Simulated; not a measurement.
**SiO2 (P3_121): Sn_Si, q = +1**

Aim: the structure, spin and electronic states of Sn_Si in SiO2 (P3_121) with charge +1. The model is a cell of 72 host atoms with 1 Si taken out and 1 Sn put in.

Method: plane-wave PAW DFT, r2SCAN; relaxation and single points of a defect supercell at fixed charge in a uniform background.

## (1) The starting structure

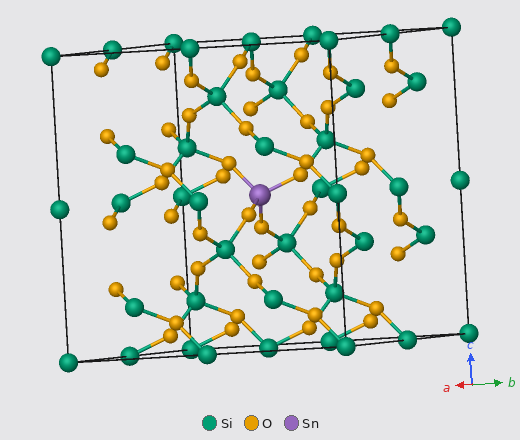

The cell as given, slightly off an axis (silicon teal, oxygen orange, tin purple). Bonds to atoms that aren't drawn are left out. Some periodic images of atoms are drawn too.

The cell holds 72 atoms: 23 Si, 48 O and 1 Sn. Its edges and angles: a = 9.842 Å, b = 9.842 Å, c = 10.833 Å, α = 90.0°, β = 90.0°, γ = 120.0°. It derives from SiO2 (space group P3_121). Nearest the centre at fractional (0.266, 0.266, 0.500): Sn10 at 0.00 Å, O9 at 1.61 Å, O14 at 1.61 Å, O16 at 1.62 Å, O4 at 1.62 Å, Si30 at 3.06 Å, Si38 at 3.06 Å, Si12 at 3.06 Å. The cell carries charge +1.

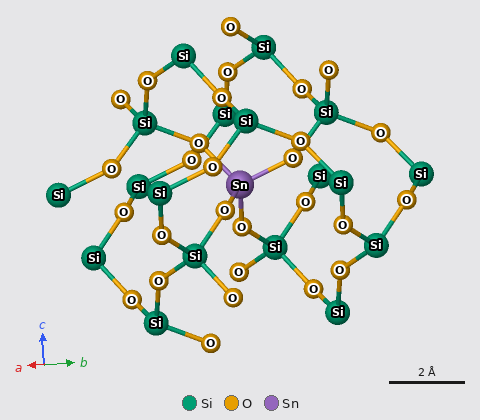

The atoms within 5 Å of the centre.

Known beforehand: the electronic dielectric constant, (2.49, 2.49, 2.52), and the static one, (4.64, 4.64, 4.86), computed on the host (DFPT, PBEsol, on the r2SCAN cell), and a cell off the functional's own equilibrium shifts the ionic part.

The cell's shortest repeat is 9.8 Å.

The total moment is held at 1 μB.

## (2) Geometry, r2SCAN

Each atom starts 0.05 Å or so off its site in a random direction: a symmetric start keeps its symmetry, and would miss off-centre moves and Jahn–Teller distortions. Forces are taken at one point at (¼, ¼, ¼). The cell holds 1 electron fewer than the neutral one, with a uniform background that keeps it neutral on the whole. The electron count is odd, so at least one spin is unpaired; this run locks the moment at 1 μB.

A first try with fixed occupations did not converge (124 cycles in all, 7.1 min). This run has a Fermi–Dirac width of 0.01 eV.

Contents of qp1_M1.relax_smeared/input.yaml:

```yaml
crystal:
  lattice:
    - [9.84220413, 0.0, 0.0]
    - [-4.92110207, 8.52359881, 0.0]
    - [0.0, 0.0, 10.83306953]
  atoms:
    - { symbol: Si, position: [0.26551436, 0.26551436, 0.0] }
    - { symbol: Si, position: [0.0, 0.23448564, 0.33333333] }
    - { symbol: Si, position: [0.23448564, 0.0, 0.16666667] }
    - { symbol: O, position: [0.13451903, 0.2066065, 0.39229212] }
    - { symbol: O, position: [0.2933935, 0.42791253, 0.05895878] }
    - { symbol: O, position: [0.07208747, 0.36548097, 0.22562545] }
    - { symbol: O, position: [0.2066065, 0.13451903, 0.10770788] }
    - { symbol: O, position: [0.36548097, 0.07208747, 0.27437455] }
    - { symbol: O, position: [0.42791253, 0.2933935, 0.44104122] }
    - { symbol: Sn, position: [0.26551436, 0.26551436, 0.5] }
    - { symbol: Si, position: [0.0, 0.23448564, 0.83333333] }
    - { symbol: Si, position: [0.23448564, 0.0, 0.66666667] }
    - { symbol: O, position: [0.13451903, 0.2066065, 0.89229212] }
    - { symbol: O, position: [0.2933935, 0.42791253, 0.55895878] }
    - { symbol: O, position: [0.07208747, 0.36548097, 0.72562545] }
    - { symbol: O, position: [0.2066065, 0.13451903, 0.60770788] }
    - { symbol: O, position: [0.36548097, 0.07208747, 0.77437455] }
    - { symbol: O, position: [0.42791253, 0.2933935, 0.94104122] }
    - { symbol: Si, position: [0.26551436, 0.76551436, 0.0] }
    - { symbol: Si, position: [0.0, 0.73448564, 0.33333333] }
    - { symbol: Si, position: [0.23448564, 0.5, 0.16666667] }
    - { symbol: O, position: [0.13451903, 0.7066065, 0.39229212] }
    - { symbol: O, position: [0.2933935, 0.92791253, 0.05895878] }
    - { symbol: O, position: [0.07208747, 0.86548097, 0.22562545] }
    - { symbol: O, position: [0.2066065, 0.63451903, 0.10770788] }
    - { symbol: O, position: [0.36548097, 0.57208747, 0.27437455] }
    - { symbol: O, position: [0.42791253, 0.7933935, 0.44104122] }
    - { symbol: Si, position: [0.26551436, 0.76551436, 0.5] }
    - { symbol: Si, position: [0.0, 0.73448564, 0.83333333] }
    - { symbol: Si, position: [0.23448564, 0.5, 0.66666667] }
    - { symbol: O, position: [0.13451903, 0.7066065, 0.89229212] }
    - { symbol: O, position: [0.2933935, 0.92791253, 0.55895878] }
    - { symbol: O, position: [0.07208747, 0.86548097, 0.72562545] }
    - { symbol: O, position: [0.2066065, 0.63451903, 0.60770788] }
    - { symbol: O, position: [0.36548097, 0.57208747, 0.77437455] }
    - { symbol: O, position: [0.42791253, 0.7933935, 0.94104122] }
    - { symbol: Si, position: [0.76551436, 0.26551436, 0.0] }
    - { symbol: Si, position: [0.5, 0.23448564, 0.33333333] }
    - { symbol: Si, position: [0.73448564, 0.0, 0.16666667] }
    - { symbol: O, position: [0.63451903, 0.2066065, 0.39229212] }
    - { symbol: O, position: [0.7933935, 0.42791253, 0.05895878] }
    - { symbol: O, position: [0.57208747, 0.36548097, 0.22562545] }
    - { symbol: O, position: [0.7066065, 0.13451903, 0.10770788] }
    - { symbol: O, position: [0.86548097, 0.07208747, 0.27437455] }
    - { symbol: O, position: [0.92791253, 0.2933935, 0.44104122] }
    - { symbol: Si, position: [0.76551436, 0.26551436, 0.5] }
    - { symbol: Si, position: [0.5, 0.23448564, 0.83333333] }
    - { symbol: Si, position: [0.73448564, 0.0, 0.66666667] }
    - { symbol: O, position: [0.63451903, 0.2066065, 0.89229212] }
    - { symbol: O, position: [0.7933935, 0.42791253, 0.55895878] }
    - { symbol: O, position: [0.57208747, 0.36548097, 0.72562545] }
    - { symbol: O, position: [0.7066065, 0.13451903, 0.60770788] }
    - { symbol: O, position: [0.86548097, 0.07208747, 0.77437455] }
    - { symbol: O, position: [0.92791253, 0.2933935, 0.94104122] }
    - { symbol: Si, position: [0.76551436, 0.76551436, 0.0] }
    - { symbol: Si, position: [0.5, 0.73448564, 0.33333333] }
    - { symbol: Si, position: [0.73448564, 0.5, 0.16666667] }
    - { symbol: O, position: [0.63451903, 0.7066065, 0.39229212] }
    - { symbol: O, position: [0.7933935, 0.92791253, 0.05895878] }
    - { symbol: O, position: [0.57208747, 0.86548097, 0.22562545] }
    - { symbol: O, position: [0.7066065, 0.63451903, 0.10770788] }
    - { symbol: O, position: [0.86548097, 0.57208747, 0.27437455] }
    - { symbol: O, position: [0.92791253, 0.7933935, 0.44104122] }
    - { symbol: Si, position: [0.76551436, 0.76551436, 0.5] }
    - { symbol: Si, position: [0.5, 0.73448564, 0.83333333] }
    - { symbol: Si, position: [0.73448564, 0.5, 0.66666667] }
    - { symbol: O, position: [0.63451903, 0.7066065, 0.89229212] }
    - { symbol: O, position: [0.7933935, 0.92791253, 0.55895878] }
    - { symbol: O, position: [0.57208747, 0.86548097, 0.72562545] }
    - { symbol: O, position: [0.7066065, 0.63451903, 0.60770788] }
    - { symbol: O, position: [0.86548097, 0.57208747, 0.77437455] }
    - { symbol: O, position: [0.92791253, 0.7933935, 0.94104122] }
  host:
    repeats: [2, 2, 2]
    atoms:
      - { symbol: Si, position: [0.53102872, 0.53102872, 0.0] }
      - { symbol: Si, position: [0.0, 0.46897128, 0.66666667] }
      # ... 7 more atoms of the perfect host
total_charge: 1
basis:
  ecutwfc: 500
  xc_grid: 2
hamiltonian:
  xc: r2scan
  pseudopotentials: { kind: paw, paw: { folder: soft_1 } }
kpoints:
  mp_grid: { grid: [1, 1, 1], shift: [0.25, 0.25, 0.25] }
magnetization:
  spin_polarized: true
  initial_magnetization: 1
  spin_locking: { lock_magnetization: hard }
scf:
  occupations: { method: fermi_dirac, width: 0.01 }
  max_iter: 80
output:
  forces: true
  charged_corrections:
    epsilon: [2.49, 2.49, 2.52]
    static_epsilon: [4.64, 4.64, 4.86]
    defect_position: [0.265514, 0.265514, 0.5]
relax:
  f_tol: 0.02
  max_steps: 80
  random_displacement: { amplitude: 0.05, seed: 6185 }
checkpoint:
  write: "../qp1_M1.relax_smeared.run"
  compress: false
  write_wavefunctions: true
  write_every: 100000
```

Launch:

```
> dft run input.yaml --threads 4 --pin off --max-ram 15073MiB --backend cpu --events-out ev --progress --plain --runs-dir out
```

Numbers of over 12 decimals in the logs are rounded to 6 here.

What it wrote:

```text
[... repeated set-up lines and file paths are left out, and long positions are rounded to six places ...]
Warning: This run holds its total moment fixed (magnetization.spin_locking.lock_magnetization: hard) and mixes its density by anderson or broyden (scf.mixing.algorithm, typed or taken by auto). [...]
Engine: dft, aarch64-unknown-linux-gnu
Pseudopotentials: kind: paw
Pseudopotential: Si, paw, valence charge 4, recommended cutoff 500 eV (meta_gga), soft_1/Si.paw
Pseudopotential: O, paw, valence charge 6, recommended cutoff 500 eV (meta_gga), soft_1/O.paw
Pseudopotential: Sn, paw, valence charge 14, recommended cutoff 500 eV (meta_gga), soft_1/Sn.paw
Functional definition: r2SCAN
  parameter k0 = 0.174
  parameter k1 = 0.065
  parameter a1 = 4.9479
  exchange = r2scan_x(k0 = k0, k1 = k1, a1 = a1)
  correlation = r2scan_c
Crystal: 72 atoms, lattice volume = 908.797 Å³
Basis set: ecut = 500 eV, 23025 PW (Γ), exchange–correlation on 144×144×160 points (8 copies of the dense FFT grid, shifted against one another)
Bands: 269, of which v1, the nominal top of the filled ones, is band 197 counted from 1 (196 counted from 0)
Symmetry: 1 space group operations
k-points: 1
Non-local potential: Si, projectors of the file, l = 0: 2, l = 1: 2, l = 2: 1
Non-local potential: O, projectors of the file, l = 0: 2, l = 1: 2, l = 2: 1
Non-local potential: Sn, projectors of the file, l = 0: 2, l = 1: 2, l = 2: 2, l = 3: 1
PAW form: soft (Blöchl's): semilocal exchange-correlation on the pseudo side does not see the compensation charge
PAW frozen core: Si, regenerated for the run's functional (the file was generated under x = pbe(κ = 0.804, μ = 0.219515), c = pbe(β = 0.066725))
PAW frozen core: O, regenerated for the run's functional (the file was generated under x = pbe(κ = 0.804, μ = 0.219515), c = pbe(β = 0.066725))
PAW frozen core: Sn, regenerated for the run's functional (the file was generated under x = pbe(κ = 0.804, μ = 0.219515), c = pbe(β = 0.066725))
PAW one-centre angular grid: Si, 302 points (default); XC on 160 Gauss nodes
PAW one-centre angular grid: O, 302 points (default); XC on 160 Gauss nodes
PAW one-centre angular grid: Sn, 590 points (default); XC on 160 Gauss nodes
Initial density: superposition of atomic densities (chi_scale 0.1, normalization cell, long waves kept (reshape's long-wave potential 0.35 eV rms))
Starting moments: Σ|m| = 1 μB on 72 of 72 sites
Initial wavefunctions: pseudopotential atomic-orbital guess
Functional: x = r2scan, c = r2scan; τ floored in thin density (d = 2e-4 eV/Å³)
SCF iter   1: F=—  HF=-48141.260074 eV  |F-HF|=—  |Δ(HF+E_count)|=         —  Δρ=6.87e-2 (↑6.87e-2 ↓6.81e-2)  dr2=1.58e2  dr2_τ=4.36e0  dr2_m=1.21e-1  M=1.000 μB ∫|m|=1.023 μB  β_m=1.20  ethr=3.10e-3  ⟨swp⟩=6.0  Hψ=2412  notcnv=0  defer=67
preconditioner: auto → Resta (q_TF=auto, 2.373 Å⁻¹)  ε∞=2.6  [insulator: Δε(μ)=0.047 eV  Ē_g=19.298 eV  σ=0.010 eV  W_gap=0.83  n_scr=212 (ndim 8)  ℏωp=24.2 eV  f_vac=0.004  D(μ)=16.05/eV (n_scr^D=84)  ε∞_Penn≈2.6]
spin=Collinear: Resta preconditioning applied to the charge; magnetization (m = ρ↑ − ρ↓) channel mixes plain (no charge-response kernel on spin).
SCF iter   2: F=—  HF=-48108.355571 eV  |F-HF|=—  |Δ(HF+E_count)|=    3.29e1  Δρ=3.38e-2 (↑3.34e-2 ↓3.38e-2)  dr2=4.07e1  dr2_τ=4.60e-1  dr2_m=1.25e-1  M=1.000 μB ∫|m|=1.159 μB  β_m=1.20  ethr=3.10e-3  ⟨swp⟩=3.0  Hψ=1034  notcnv=0  defer=134  κ⁻¹=1.0e0(r=1)
SCF iter   3: F=—  HF=-48104.353973 eV  |F-HF|=—  |Δ(HF+E_count)|=    4.00e0  Δρ=1.76e-2 (↑1.68e-2 ↓1.76e-2)  dr2=5.67e0  dr2_τ=1.07e-1  dr2_m=1.68e-1  M=1.000 μB ∫|m|=1.208 μB  β_m=1.20  ethr=3.10e-3  ⟨swp⟩=3.0  Hψ=1038  notcnv=0  defer=132  κ⁻¹=8.4e-2(r=2)
SCF iter   4: F=—  HF=-48104.875808 eV  |F-HF|=—  |Δ(HF+E_count)|=   5.22e-1  Δρ=1.26e-2 (↑1.15e-2 ↓1.26e-2)  dr2=2.41e0  dr2_τ=5.55e-2  dr2_m=6.83e-2  M=1.000 μB ∫|m|=1.203 μB  β_m=1.20  ethr=1.44e-3  ⟨swp⟩=3.0  Hψ=421  notcnv=0  defer=132  κ⁻¹=2.2e-2(r=3)
SCF iter   5: F=—  HF=-48105.041121 eV  |F-HF|=—  |Δ(HF+E_count)|=   1.65e-1  Δρ=8.48e-3 (↑7.04e-3 ↓8.48e-3)  dr2=1.08e0  dr2_τ=2.82e-2  dr2_m=7.98e-2  M=1.000 μB ∫|m|=1.175 μB  β_m=1.20  ethr=6.13e-4  ⟨swp⟩=2.0  Hψ=780  notcnv=0  defer=132  κ⁻¹=1.8e-2(r=4)
SCF iter   6: F=—  HF=-48105.162328 eV  |F-HF|=—  |Δ(HF+E_count)|=   1.21e-1  Δρ=4.64e-3 (↑3.73e-3 ↓4.64e-3)  dr2=3.41e-1  dr2_τ=8.49e-3  dr2_m=2.51e-2  M=1.000 μB ∫|m|=1.173 μB  β_m=1.20  ethr=2.75e-4  ⟨swp⟩=2.5  Hψ=572  notcnv=0  defer=132  κ⁻¹=7.9e-3(r=5)
SCF iter   7: F=—  HF=-48105.211031 eV  |F-HF|=—  |Δ(HF+E_count)|=   4.87e-2  Δρ=2.50e-3 (↑1.72e-3 ↓2.50e-3)  dr2=8.05e-2  dr2_τ=2.93e-3  dr2_m=1.38e-2  M=1.000 μB ∫|m|=1.146 μB  β_m=1.20  ethr=8.69e-5  ⟨swp⟩=2.5  Hψ=716  notcnv=0  defer=132  κ⁻¹=3.3e-3(r=6)
SCF iter   8: F=—  HF=-48105.237662 eV  |F-HF|=—  |Δ(HF+E_count)|=   2.66e-2  Δρ=1.72e-3 (↑8.35e-4 ↓1.72e-3)  dr2=5.05e-2  dr2_τ=9.56e-4  dr2_m=4.57e-3  M=1.000 μB ∫|m|=1.147 μB  β_m=1.20  ethr=2.05e-5  ⟨swp⟩=2.5  Hψ=813  notcnv=0  defer=132  κ⁻¹=4.2e-4(r=7)
SCF iter   9: F=—  HF=-48105.243752 eV  |F-HF|=—  |Δ(HF+E_count)|=   6.09e-3  Δρ=1.77e-3 (↑5.78e-4 ↓1.77e-3)  dr2=5.17e-2  dr2_τ=9.15e-4  dr2_m=6.25e-3  M=1.000 μB ∫|m|=1.156 μB  β_m=1.20  ethr=1.29e-5  ⟨swp⟩=3.5  Hψ=622  notcnv=0  defer=132  κ⁻¹=2.3e-4(r=8)
[...]
relax step  10: F+E_penalty+E_count = -48119.16467045 eV  Δ(F+E_penalty+E_count) = -1.128e-9 eV  max|allowed force component| = 1.981e-3 eV/Å  Δτ_max = 0.0000 Å  (2 SCF iters, accepted)
NSCF: frozen V_eff on 1 k-points
the band table was solved once a step of the walk had ended and its energy, with any forces and stress, was formed, with the checks that follow a solve (2632 applications of the Hamiltonian). They found nothing against the state; [...]
iter 1 solved again at ethr=1.32e-12 eV; its pass at ethr=3.10e-3 eV (dr2=5.20e-9 eV) is discarded
SCF iter   1: F=—  HF=-48119.164670 eV  |F-HF|=—  |Δ(HF+E_count)|=         —  Δρ=4.85e-7 (↑3.98e-7 ↓4.85e-7)  dr2=5.20e-9  dr2_τ=1.05e-10  dr2_m=2.19e-10  M=1.000 μB ∫|m|=1.162 μB  β_m=1.20  ethr=1.32e-12  ⟨swp⟩=2.0  Hψ=1861  notcnv=0
SCF iter   2: F=-48119.164670 eV  HF=-48119.164670 eV  |F-HF|=2.66e-9  |Δ(HF+E_count)|=   1.75e-9  Δρ=3.04e-7 (↑3.03e-7 ↓3.04e-7)  dr2=2.62e-9  dr2_τ=4.68e-11  dr2_m=4.07e-11  M=1.000 μB ∫|m|=1.162 μB  ethr=1.32e-12  ⟨swp⟩=2.0  Hψ=939  notcnv=0
SCF 11 converged in 2 iterations: F = -48119.164670 eV  dr2 = 2.62e-9
NSCF: frozen V_eff on 1 k-points
the band table was solved once a step of the walk had ended and its energy, with any forces and stress, was formed, with the checks that follow a solve (1882 applications of the Hamiltonian). They found nothing against the state; [...]
SCF converged after 2 iterations
Stability not checked: this state was not tested for a lower state beside it, because the mixer in use, unlike msr1, does not test its closes by its own steps (another_mixer; see scf.mixing.algorithm and scf.lower_state_search)
Magnetization: 1.0000 μB (197.0000 up, 196.0000 down)
Absolute magnetization: 1.1617 μB (∫|ρ↑−ρ↓|, with the PAW one-centre terms)
Spin contamination: 0.0005 ħ² per cell (⟨S²⟩ above its minimum at these occupations)
Per-site moments (μB) at R_I (Å): [(-0.000479049, 0.666124), (-0.000474814, 0.662678), (-0.000549433, 0.663680), [... 69 left out ...]
Free energy (F): -48119.164670 eV
Harris-Foulkes:  -48119.164670 eV  (|F-HF|=2.66e-9)
Internal energy: -48119.152737 eV  (E = F + TS)
E sigma→0 (E₀):  -48119.158704 eV
Entropy (-TS):   -0.011934 eV (-0.166 meV/atom)
Fermi energy:    2.193687 (↑ 4.924354, ↓ 2.193658) eV
--- Per-component energies (eV) ---
  E_band       = -2028.131186
  E_kinetic    = 9502.440971
  E_local      = -24641.731353  (includes V_loc(G=0)·N_el)
  E_nonlocal   = 3114.131827
  E_hartree    = 9222.990699
  E_xc         = -4770.612268
  E_vxc        = -6237.389796  (∫ρ·V_xc dr)
  E_paw        = -24281.013757  (= ΣΔE_a)
  E_vpaw       = -2602.530131  (= ΣTr[D̂ρ^β])
  E_aug_tail   = 0.013586  (compensation charges beyond the density's cutoff)
  E_vtau       = 390.952364  (kinetic-family band-sum trace: ∫τ·v_τ [+ j·A + Jᵃ·Aᵃ] dr)
  E_ewald      = -16262.816628
  E_core_change = -2.555814  (= ΣΔE_core)
  E_smearing   = -0.011934  (= −TS)
  E_closure    = 0.000000  (closes the sum)
  E_deformation_potential = 12.060513  (in the stress; not in F)
  Σ components = -48119.164670   (vs F -48119.164670, Δ=0.00e0)
--- Forces (eV/Å), atoms counted from 1 ---
  atom   1  Si    -0.00037752    -0.00002160    -0.00037710
  atom   2  Si    -0.00035505     0.00137423    -0.00014389
  [... 1 atom left out ...]
  atom   4  O     -0.00074328     0.00005376    -0.00035341
  [... 4 atoms left out ...]
  atom   9  O      0.00010656    -0.00011219    -0.00018650
  atom  10  Sn     0.00016732    -0.00017697     0.00033590
  [... 1 atom left out ...]
  atom  12  Si     0.00135541     0.00184962    -0.00135260
  [... 1 atom left out ...]
  atom  14  O      0.00121399    -0.00053766    -0.00114872
  [... 1 atom left out ...]
  atom  16  O      0.00017404     0.00022324     0.00020840
  [... 13 atoms left out ...]
  atom  30  Si    -0.00134943    -0.00017146     0.00197375
  [... 1 atom left out ...]
  atom  32  O     -0.00038807     0.00063454     0.00083371
  [... 5 atoms left out ...]
  atom  38  Si    -0.00010256    -0.00109434     0.00026261
  [... 34 atoms left out ...]
  max |Σ_I F_I| component: 2.30e-4 eV/Å
--- Charged-cell corrections in eV (Makov–Payne, q = +1.000 e, ε = [4.640, 4.640, 4.860]) ---
  F (periodic)     = -48119.164670  (uncorrected; the corrections below are reported, never added to it)
  E_corr1          = +0.447975  (monopole, q²α_M/2ε̄L, of the cell on which ε is isotropic)
  F Makov-Payne    = -48118.716696  (F + E_corr1; no measured alignment; for a localised charge, not one spread in a band: unchecked)
  no potential alignment in this run, which stands beside a crystal: run the host's input off dft write-host-input, and read the two finished runs by dft place-levels (neither reads a slab, a wire or a sheet, whose cell leaves a vacuum)
--- Band table (eV) ---
  k-point 0 ↑: bands = ["-18.5797", "-18.5554", "-18.5204", "-17.9822", [... 261 left out ...] "15.0089", "15.0494", "15.1554", "15.2095"]
  k-point 0 ↓: bands = ["-18.5687", "-18.5452", "-18.5121", "-17.9499", [... 261 left out ...] "15.0166", "15.0598", "15.1643", "15.2177"]
--- Relaxed structure (10 steps of the walk, 10 accepted, 0 SCFs on fresh bases) ---
  F+E_penalty+E_count = -48119.16467045 eV   max|allowed force component| = 1.981e-3 eV/Å
  atoms:
    - { symbol: Si, position: [0.272306, 0.272567, 0.000138] }
    - { symbol: Si, position: [-0.002728, 0.228012, 0.323505] }
    [... 1 atom left out ...]
    - { symbol: O, position: [0.134151, 0.192927, 0.363977] }
    [... 4 atoms left out ...]
    - { symbol: O, position: [0.475629, 0.309047, 0.443206] }
    - { symbol: Sn, position: [0.278085, 0.278670, 0.499932] }
    [... 1 atom left out ...]
    - { symbol: Si, position: [0.228631, -0.002144, 0.676284] }
    [... 1 atom left out ...]
    - { symbol: O, position: [0.307887, 0.475851, 0.556465] }
    [... 1 atom left out ...]
    - { symbol: O, position: [0.193627, 0.134836, 0.636108] }
    [... 13 atoms left out ...]
    - { symbol: Si, position: [0.231727, 0.518592, 0.671275] }
    [... 1 atom left out ...]
    - { symbol: O, position: [0.289372, 0.942275, 0.557204] }
    [... 5 atoms left out ...]
    - { symbol: Si, position: [0.518295, 0.231802, 0.329065] }
    [... 34 atoms left out ...]
```

Wall time 11 min (4 threads of Arm Neoverse V1, shared host); peak memory 3.7 GiB; 43 min of CPU time.

(Part 1 of 2 ends here.)

[Logs are printed without paths, hosts, clocks, repeated set-up lines and the standing remarks that a program may print on its own settings, such as how far it seeks lower states.]

[Hosts, paths, dates, database ids (printed as entryN), source tags and the programs' standing remarks are cut or masked in the printed files.]

[A defect's name tells the site on which it was built; relaxed atoms can leave that site.]

[For some hosts the program warned that the k-mesh of the response run may be too coarse for force constants and the static dielectric constant; such warnings are not shown here.]
